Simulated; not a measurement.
# NbRh₃ in the zone of its parent lattice

NbRh₃, cubic, space group Pm3̄m (No. 221); a = 3.865 Å. The primitive cell is four times as large as that of a simpler lattice with one atom a cell, if the elements that take turns on its sites are counted as one. The map shows how much of each wave vector k of the small cell the states hold. For this picture levels are drawn 160 meV wide (full width at half height); bright means much weight. Computed with LDA (a plane-wave cutoff of 420 eV and 10 × 10 × 10 k-points). Zero is the Fermi level. Labels are those of the small cell's zone, taken as ideal.

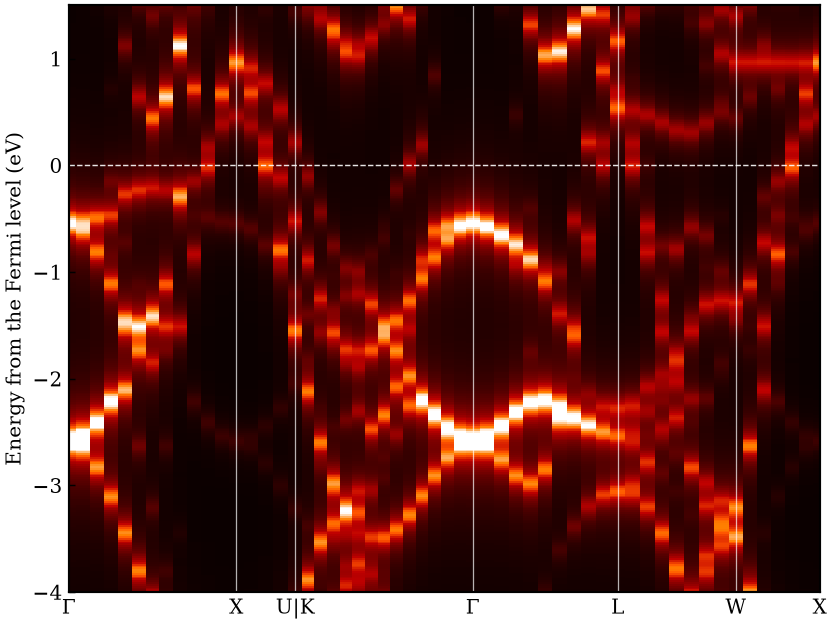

Between −4.0 eV and the Fermi level, 56 % of the weight lies in levels that hold at least 0.8 of a state (levels at one energy counted together), and 28 % in levels under half. Some bands run through, others break up into pieces. Deeper bands aren't counted, and may be mixed less or more.

**Why are some of the bands faint?** The true cell is four times as large, so four wave vectors of the small cell fold onto one, and the order mixes their states. A state's shares over them add up to one. A state that is faint here has its weight at the others.

At this cell the functional itself gives a pressure of −10 GPa. Spin–orbit coupling is left out.

Cost of the run (SCF, states at listed k-points, bands and DOS, LDA, NbRh3, 4 atoms, k-mesh 10×10×10, cutoff 420 eV, dense mesh 12×12×12): 2.9 s of wall time on 4 threads of Intel Xeon 6975P-C (Granite Rapids), shared host.
